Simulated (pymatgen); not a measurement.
# RbHO in two crystal structures

RbHO is shown here in two structures: orthorhombic Cmc2₁ with a = 4.118 Å, b = 10.788 Å and c = 4.203 Å, and monoclinic P2₁/m with a = 4.172 Å, b = 4.156 Å, c = 5.952 Å and β = 104.2°; both cells were computed by DFT. Both patterns are computed, not measured: kinematic X-ray intensities for Cu Kα radiation (1.5418 Å) from 0° to 55°, with B factors of 0.8 to 1.4 Å² and neutral spherical atoms. Lines under 2 % of the strongest are left out.

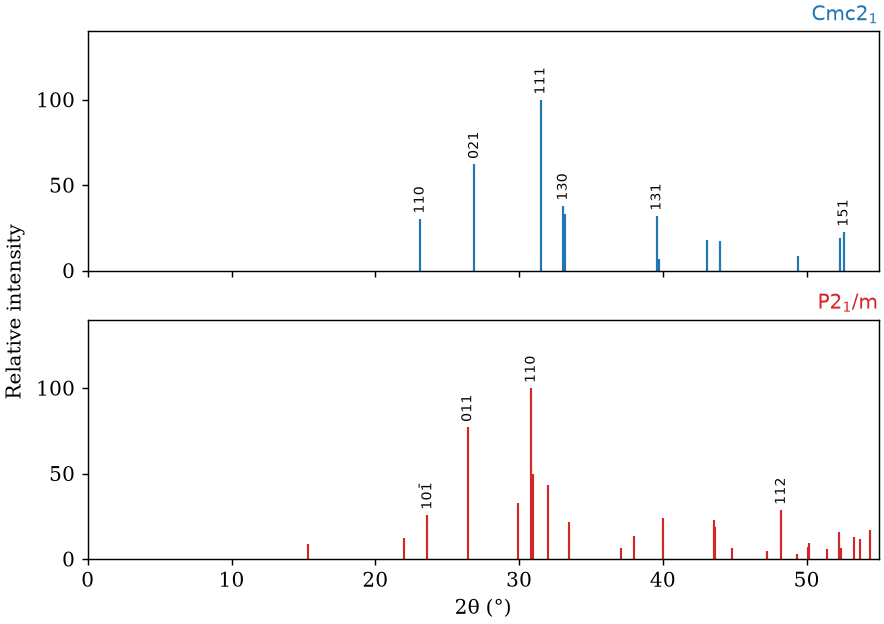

A line at 30.84° (100 %) points to P2₁/m: Cmc2₁ has none within 0.6° of it. The Cmc2₁ form takes 15.6 Å³ an atom, the P2₁/m form 16.7 Å³. The simulation doesn't tell which of the two is stable.

Measured cost of the runs behind these results (pymatgen, X-ray powder pattern, RbHO): 2 runs, 1.1 s each, on 1 thread of Arm Neoverse V2, shared host.
